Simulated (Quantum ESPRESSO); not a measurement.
# PbO: infrared lines

PbO, tetragonal, space group P4/nmm (No. 129); a = 4.003 Å and c = 5.056 Å. Zone-centre modes computed with PBEsol in Quantum ESPRESSO (a plane-wave cutoff of 1143 eV and 8 × 8 × 6 k-points), at the computed lattice constants. Each line is drawn with a width of 6 cm⁻¹, chosen for the plot; the lines are those of transverse modes, and the longitudinal ones of polar modes lie higher.

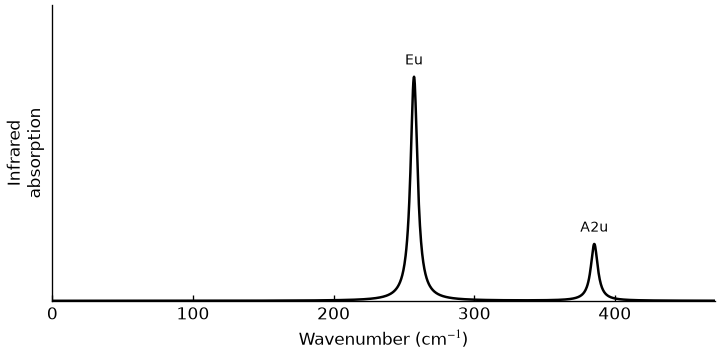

Of the 12 modes at the zone centre three are acoustic. The other 9 lie at six frequencies. In the infrared spectrum the Eu mode at 257.2 cm⁻¹ stands out.

```
frequency (cm⁻¹)  modes  symmetry  infrared (strongest = 100)
            82.3      2        Eg                           0
           144.4      1       A1g                           0
           257.2      2        Eu                         100
           335.6      1       B1g                           0
           385.4      1       A2u                          25
           402.9      2        Eg                           0
```

Wall times in the study that this comes from, which may hold more runs than are used here (PBEsol, PbO, 4 atoms, k-mesh 8×8×6, cutoff 84 Ry), on shared hosts:

| program | run | hardware | wall time |
| --- | --- | --- | --- |
| Quantum ESPRESSO's pw.x | SCF | 4 MPI ranks of Arm Neoverse V2 | 52 s |
| Quantum ESPRESSO's ph.x | phonons by linear response | 4 MPI ranks of Arm Neoverse V2 | 29 min |
| Quantum ESPRESSO's dynmat.x | zone-centre modes, IR and Raman | 1 thread of Arm Neoverse V2 | 0.47 s |

Each time is that of one step. Some steps read the files of earlier runs, which need not all be listed here.

[This study's Quantum ESPRESSO runs used version 7.5.]
